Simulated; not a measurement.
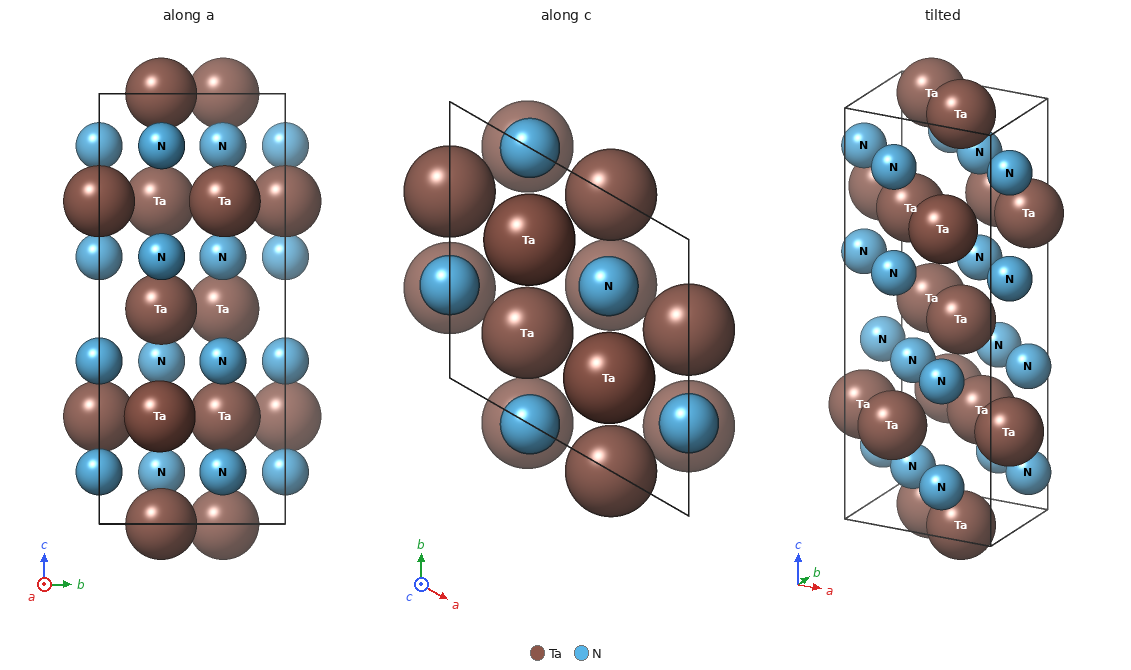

We look at a spheres-only model of the crystal along the a axis, along the c axis and slightly off an axis. Lines trace the edges of the conventional unit cell.

- Chemical formula Ta₅N₆.
- The space group is P6_3/mcm (No. 193); the lattice is primitive hexagonal.
- In the cell are 10 Ta, 12 N, which makes 2 formula units.

The structure was taken from a structure as deposited in the Crystallography Open Database. The cell was then strained or its atoms displaced on purpose. The atoms were relaxed in a fixed cell with DFT, PBE, plane-wave PAW, scalar-relativistic, frozen cores.

At this level of theory the cell isn't at rest (compressed, at 14 GPa), so its distances can differ from those at equilibrium, the more so the softer the solid.

The run behind this (22 atoms in its input) took 12 s of wall time on 4 threads of AMD EPYC 9R45 (Zen 5), with a peak memory of 1.4 GiB. The host was shared, and the program was a development build.
